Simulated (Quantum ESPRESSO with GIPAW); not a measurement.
# NbPO₅: what parts the ¹⁷O shieldings of O(1) and O(2)

NbPO₅ in the tetragonal space group P4/nmm. The magnetic shielding tensors come from a GIPAW calculation (PBEsol, Quantum ESPRESSO), after the atoms had been relaxed in the given cell. The method adds up four parts: the currents of the core electrons, of the valence electrons as smooth waves, and two corrections for what these waves miss close to the nucleus, one diamagnetic and one paramagnetic.

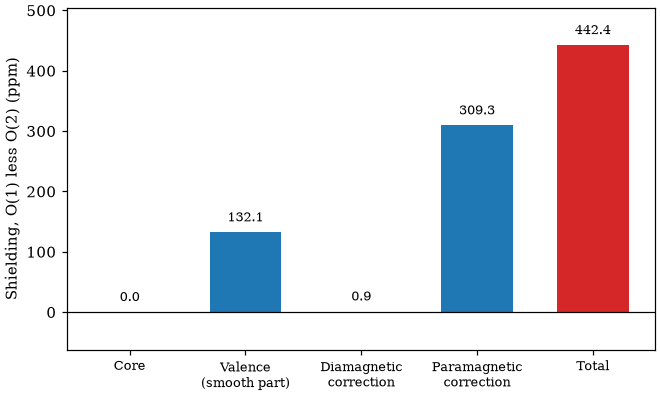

| site | neighbours | core | valence | diamagnetic corr. | paramagnetic corr. | shielding (ppm) |
| --- | --- | --- | --- | --- | --- | --- |
| O(2) | one Nb at 1.77 Å | 270.5 | −122.7 | 17.1 | −567.6 | −402.7 |
| O(1) | one P and one Nb at 1.54 to 1.97 Å | 270.5 | 9.4 | 18.1 | −258.3 | 39.7 |

O(1) is shielded by 442.4 ppm more than O(2). Most of this, 309.3 ppm, comes from the paramagnetic correction. The core part is that of the free atom and so the same on both. The paramagnetic part depends on how easily the field mixes filled with empty states around the atom, which is where neighbours and bonds tell.

Wall times in the study that this comes from, which may hold more runs than are used here (PBEsol, NbPO5, 14 atoms, k-mesh 4×4×6, cutoff 55 Ry), all on 4 MPI ranks of Arm Neoverse V1, shared host:

| program | run | wall time |
| --- | --- | --- |
| Quantum ESPRESSO's pw.x | SCF | 4.7 min |
| Quantum ESPRESSO's gipaw.x | NMR shieldings | 17 min |

Each time is that of one step. Some steps read the files of earlier runs, which need not all be listed here.

[This study's Quantum ESPRESSO runs used a patched development version (8.0dev).]
